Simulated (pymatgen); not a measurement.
# Two forms of BaH₂O₂ told apart by their powder lines

BaH₂O₂ is shown here in two structures: monoclinic P2₁/c with a = 6.768 Å, b = 7.896 Å, c = 11.015 Å and β = 122.0°, and orthorhombic Pnma with a = 11.119 Å, b = 16.669 Å and c = 7.142 Å. Both patterns are computed, not measured: kinematic X-ray intensities for Cu Kα radiation (1.5418 Å) from 2° to 25°, with B factors of 0.8 to 1.8 Å² and neutral spherical atoms. Lines under 2 % of the strongest are left out.

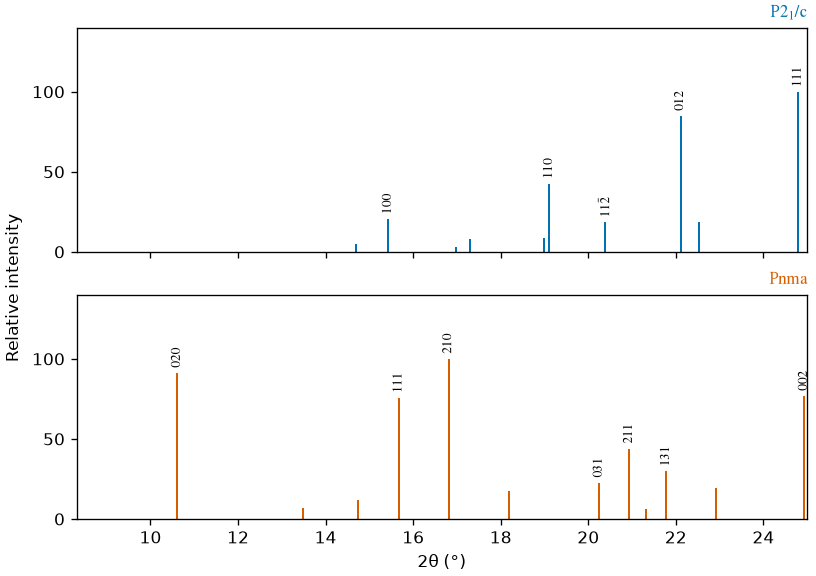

A line at 19.11° (43 %) points to P2₁/c: Pnma has none within 0.6° of it. A line at 10.61° (91 %) points to Pnma: P2₁/c has none within 0.6° of it. The P2₁/c form takes 12.5 Å³ an atom, the Pnma form 13.2 Å³. The simulation doesn't tell which of the two is stable.

Run times and hardware (pymatgen, X-ray powder pattern, BaH2O2): 2 runs, 1.4 s each, on 1 thread of Arm Neoverse V1, shared host.
